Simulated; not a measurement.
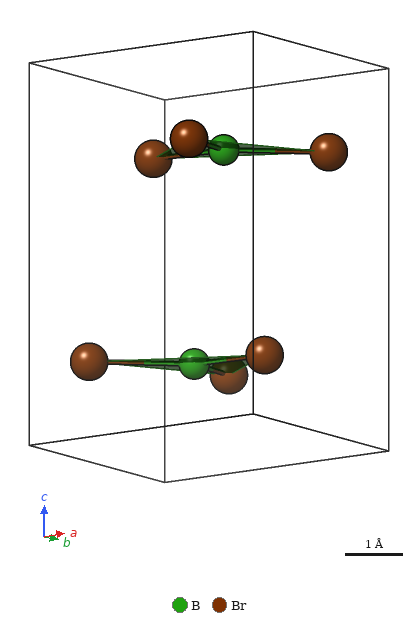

The structure as given in the input (polyhedral view of the cell of the calculation, seen at an oblique angle; polyhedra are completed across the faces of the cell).

# Single-point calculation, with input and output: BBr3

- system: BBr3 (8 atoms in the cell)
- method: DFT, r2SCAN, dispersion d3bj, plane waves, PAW, no spin polarisation

The structure derives from an entry of the Crystallography Open Database. Some settings of this run were made unusual or wrong on purpose.

**Input file**
```yaml
crystal:
  lattice:
    - [6.4403885931, 0.0, 0.0]
    - [-3.2201942966, 5.5775401319, 0.0]
    - [0.0, 0.0, 6.8257690848]
  atoms:
    - { symbol: B, position: [0.3333333333, 0.6666666667, 0.25] }
    - { symbol: B, position: [0.6666666667, 0.3333333333, 0.75] }
    - { symbol: Br, position: [0.0477700671, 0.3632656161, 0.25] }
    - { symbol: Br, position: [0.684504451, 0.0477700671, 0.75] }
    - { symbol: Br, position: [0.6367343839, 0.684504451, 0.25] }
    - { symbol: Br, position: [0.9522299329, 0.6367343839, 0.75] }
    - { symbol: Br, position: [0.315495549, 0.9522299329, 0.25] }
    - { symbol: Br, position: [0.3632656161, 0.315495549, 0.75] }
basis:
  ecutwfc: 500
kpoints:
  mp_grid: { grid: [6, 5, 5] }
hamiltonian:
  xc: r2scan
  dispersion: d3bj
scf:
  occupations: { method: gaussian, width: 0.02 }
  max_iter: 100
output:
  forces: true
  eigenvalues: true
  stress: true
```

Launched with:
```bash
dft run input.yaml --threads 2 --pin off --max-ram 5120MiB --backend cpu --events-out ev --progress --plain --runs-dir out
```

**Output**
```
Warning: crystal.symmetry: narrowed to the stabiliser of the k-point mesh — unitary ops 12 → 4; excluded 8 operations that carry a point of the 6×5×5 mesh (shift [0, 0, 0]) off the mesh (the run samples exactly the mesh kpoints.mp_grid names, as under crystal.symmetry.detect: false, and its converged state has the mesh's symmetry, not the crystal's; ε∞, the Born charges and the force constants of a linear response (`dielectric:` by the response, `phonons.method: dfpt`) are averaged over those of the crystal's operations that the state keeps within a tolerance, where `mesh_tensors`, `unaveraged_element` or `gamma_mean_max_change_ev_ang2` stands beside them; a row that `dielectric.field_direction` solves alone is averaged likewise, with nothing beside; a Γ-centred mesh of equal divisions is mapped onto itself by every operation and keeps the whole group, as does a half-shifted one under kpoints.further_shifts: images)
Warning: the engine holds no damping parameters fitted to this dispersion correction and functional, so the run takes those fitted to r2scan beside the three-body term, which d3bj leaves out (hamiltonian.dispersion, under Limitations)
Engine: dft, aarch64-unknown-linux-gnu
Pseudopotentials: kind: paw
Pseudopotential: B, paw, valence charge 3, recommended cutoff 500 eV (meta_gga), B.paw
Pseudopotential: Br, paw, valence charge 7, recommended cutoff 500 eV (meta_gga), Br.paw
Functional definition: r2SCAN
  parameter k0 = 0.174
  parameter k1 = 0.065
  parameter a1 = 4.9479
  exchange = r2scan_x(k0 = k0, k1 = k1, a1 = a1)
  correlation = r2scan_c
Crystal: 8 atoms, lattice volume = 245.192 Å³
Basis set: ecut = 500 eV, 6247 PW (Γ), exchange–correlation on 192×192×200 points (64 copies of the dense FFT grid, shifted against one another)
Bands: 32, of which v1, the nominal top of the filled ones, is band 24 counted from 1 (23 counted from 0)
Symmetry: 4 space group operations
k-points: 48 of 150
Non-local potential: B, projectors of the file, l = 0: 2, l = 1: 2, l = 2: 1
Non-local potential: Br, projectors of the file, l = 0: 2, l = 1: 2, l = 2: 2
PAW form: soft (Blöchl's): semilocal exchange-correlation on the pseudo side does not see the compensation charge
PAW frozen core: B, regenerated for the run's functional (the file was generated under x = pbe(κ = 0.804, μ = 0.2195149727645171), c = pbe(β = 0.06672455060314922))
PAW frozen core: Br, regenerated for the run's functional (the file was generated under x = pbe(κ = 0.804, μ = 0.2195149727645171), c = pbe(β = 0.06672455060314922))
PAW one-centre angular grid: B, 302 points (default); XC on 160 Gauss nodes
PAW one-centre angular grid: Br, 302 points (default); XC on 160 Gauss nodes
Initial density: superposition of atomic densities (neutral atoms: chi_scale 0, normalization atom), corrected by the library's trained network
Initial wavefunctions: pseudopotential atomic-orbital guess
Functional: x = r2scan, c = r2scan; τ floored in thin density (d = 2e-4 eV/Å³)
SCF iter   1: F=—  HF=-17075.555228 eV  |F-HF|=—  |Δ(HF+E_count)|=         —  Δρ=4.75e-3  dr2=1.18e-1  dr2_τ=1.70e-1  ethr=1.77e-3  ⟨swp⟩=9.3  Hψ=9355  notcnv=0  defer=3
preconditioner: auto → Resta (q_TF=auto, 2.079 Å⁻¹)  ε∞=2.9  [insulator: Δε(μ)=4.190 eV  Ē_g=12.053 eV  σ=0.020 eV  W_gap=1.00  n_scr=28 (ndim 8)  ℏωp=16.4 eV  f_vac=0.022  D(μ)=0.00/eV (n_scr^D=0)  ε∞_Penn≈2.9]
SCF iter   2: F=—  HF=-17075.601935 eV  |F-HF|=—  |Δ(HF+E_count)|=   4.67e-2  Δρ=1.43e-3  dr2=3.72e-3  dr2_τ=1.11e-3  ethr=2.45e-4  ⟨swp⟩=2.2  Hψ=2908  notcnv=0  defer=182
SCF iter   3: F=—  HF=-17075.602862 eV  |F-HF|=—  |Δ(HF+E_count)|=   9.27e-4  Δρ=6.35e-4  dr2=5.48e-4  dr2_τ=1.75e-5  ethr=7.75e-6  ⟨swp⟩=2.2  Hψ=2487  notcnv=0  defer=86
automatic band count: iteration 3 solves 30 bands in place of 32: the levels show a gap, and the empty bands left out lie too high to hold charge; the band table lists the bands solved (type scf.n_extra_bands for more)
SCF iter   4: F=—  HF=-17075.603024 eV  |F-HF|=—  |Δ(HF+E_count)|=   1.62e-4  Δρ=7.29e-5  dr2=8.74e-6  dr2_τ=9.54e-7  ethr=1.14e-6  ⟨swp⟩=2.8  Hψ=2386  notcnv=0  defer=86
SCF iter   5: F=—  HF=-17075.603031 eV  |F-HF|=—  |Δ(HF+E_count)|=   6.27e-6  Δρ=1.05e-5  dr2=3.44e-7  dr2_τ=5.58e-8  ethr=1.82e-8  ⟨swp⟩=2.8  Hψ=2701  notcnv=0  defer=86
SCF iter   6: F=-17075.603031 eV  HF=-17075.603031 eV  |F-HF|=1.10e-8  |Δ(HF+E_count)|=   3.10e-7  Δρ=2.13e-6  dr2=1.23e-8  dr2_τ=9.98e-10  ethr=2.08e-10  ⟨swp⟩=12.3  Hψ=7868  notcnv=0
SCF 1 converged in 6 iterations: F = -17075.603031 eV  dr2 = 1.23e-8
  greatest PAW one-centre occupation: 0.915 electrons in one spin orbital (limit 2), on the Br atom at site 7 (counted from 0), in its partial waves of l = 0
SCF converged after 6 iterations
Free energy (F): -17075.603031 eV
Harris-Foulkes:  -17075.603031 eV  (|F-HF|=1.10e-8)
Internal energy: -17075.603031 eV  (E = F + TS)
E sigma→0 (E₀):  -17075.603031 eV
Fermi energy:    2.411337 eV
--- Per-component energies (eV) ---
  E_band       = -239.774654
  E_kinetic    = 889.108852
  E_local      = -1712.126057  (includes V_loc(G=0)·N_el)
  E_nonlocal   = 444.909096
  E_hartree    = 465.501337
  E_xc         = -1560.877414
  E_vxc        = -761.914821  (∫ρ·V_xc dr)
  E_paw        = -13781.888287  (= ΣΔE_a)
  E_vpaw       = -70.102927  (= ΣTr[D̂ρ^β])
  E_aug_tail   = -0.000003  (compensation charges beyond the density's cutoff)
  E_vtau       = 39.348246  (kinetic-family band-sum trace: ∫τ·v_τ [+ j·A + Jᵃ·Aᵃ] dr)
  E_ewald      = -1818.568811
  E_disp       = -0.675697  (pairwise vdW)
  E_core_change = -0.986046  (= ΣΔE_core)
  E_smearing   = -0.000000  (= −TS)
  E_closure    = -0.000000  (closes the sum)
  Σ components = -17075.603031   (vs F -17075.603031, Δ=0.00e0)
--- Forces (eV/Å), atoms counted from 1 ---
  atom   1  B     -0.00000419     0.00000134     0.00000000
  atom   2  B      0.00000419    -0.00000134     0.00000000
  atom   3  Br    -0.00048094    -0.00157123     0.00000000
  atom   4  Br     0.00111843    -0.00120135     0.00000000
  atom   5  Br     0.00160431     0.00036890     0.00000000
  atom   6  Br     0.00048094     0.00157123     0.00000000
  atom   7  Br    -0.00111843     0.00120135     0.00000000
  atom   8  Br    -0.00160431    -0.00036890     0.00000000
  max |Σ_I F_I| component: 2.17e-19 eV/Å
--- Stress (GPa, compression-positive) ---
        0.010789       0.000001       0.000000
        0.000001       0.010789       0.000000
        0.000000       0.000000      -0.012755
  P = ⅓ Tr σ = 0.0029 GPa (0.029 kbar)
--- Band table (eV; the first three rows and the last of 48) ---
  k-point 0: bands = ["-15.0981", "-14.8665", "-13.8008", "-13.8008", "-13.7778", "-13.7778", "-5.9972", "-5.9320", "-3.5721", "-3.5721", "-3.4717", "-3.4717", "-3.0391", "-1.3715", "-0.6239", "-0.6239", "-0.5738", "-0.5115", "-0.5115", "-0.3479", "-0.2875", "-0.2875", "-0.0843", "-0.0843", "4.4682", "4.6787", "6.0221", "7.0872", "8.2700", "8.2700"]
  k-point 1: bands = ["-15.0769", "-14.8895", "-13.7985", "-13.7985", "-13.7799", "-13.7799", "-5.9934", "-5.9398", "-3.5743", "-3.5743", "-3.4936", "-3.4936", "-2.8987", "-1.5675", "-0.6246", "-0.6246", "-0.5570", "-0.5570", "-0.5432", "-0.3758", "-0.1994", "-0.1994", "-0.0589", "-0.0589", "4.4547", "4.6708", "6.2619", "7.0587", "8.3185", "8.3185"]
  k-point 2: bands = ["-15.0204", "-14.9489", "-13.7925", "-13.7925", "-13.7854", "-13.7854", "-5.9802", "-5.9593", "-3.5684", "-3.5684", "-3.5379", "-3.5379", "-2.5201", "-2.0196", "-0.6220", "-0.6220", "-0.6038", "-0.6038", "-0.4945", "-0.4369", "-0.0752", "-0.0752", "-0.0295", "-0.0295", "4.5088", "4.6144", "6.6803", "6.9481", "8.4358", "8.4358"]
  k-point 47: bands = ["-14.9019", "-14.8776", "-13.9157", "-13.8854", "-13.8395", "-13.8101", "-5.7706", "-5.7584", "-3.5957", "-3.5285", "-3.2903", "-3.2639", "-2.2764", "-2.1511", "-1.1230", "-1.0663", "-0.9158", "-0.7916", "-0.6977", "-0.4624", "-0.3984", "-0.2588", "0.2821", "0.2950", "4.7454", "4.7970", "6.6705", "6.6873", "7.8890", "7.9422"]
```

**Outcome**

```json
{"quantity": "outcome", "value": "converged"}
{"quantity": "space group (tolerance 0.01 Å)", "value": "P6₃/m (176)"}
{"quantity": "electrons treated", "value": "48"}
{"quantity": "free energy", "value": "−17075.6030 eV"}
{"quantity": "Fermi energy", "value": "2.411 eV"}
{"quantity": "gap on the k-point mesh", "value": "4.09 eV"}
{"quantity": "pressure", "value": "0.00 GPa"}
{"quantity": "largest force (length of the vector)", "value": "0.002 eV/Å"}
{"quantity": "hardware", "value": "2 threads of Arm Neoverse V2, 24 GiB of memory available, shared host"}
{"quantity": "wall time", "value": "18 s (CPU time 35 s)"}
{"quantity": "peak memory", "value": "1.1 GiB"}
```

**Remarks**

This input holds a deliberate fault: a mesh that breaks the symmetry (`kpoints.mp_grid.grid`). The run converged; whether the setting changed the result can't be told without a sound run beside it. Notes on the run: the k-point mesh lowers the symmetry that the run can use; the dispersion correction has no parameters fitted for this combination and takes those fitted for r2SCAN with other terms.
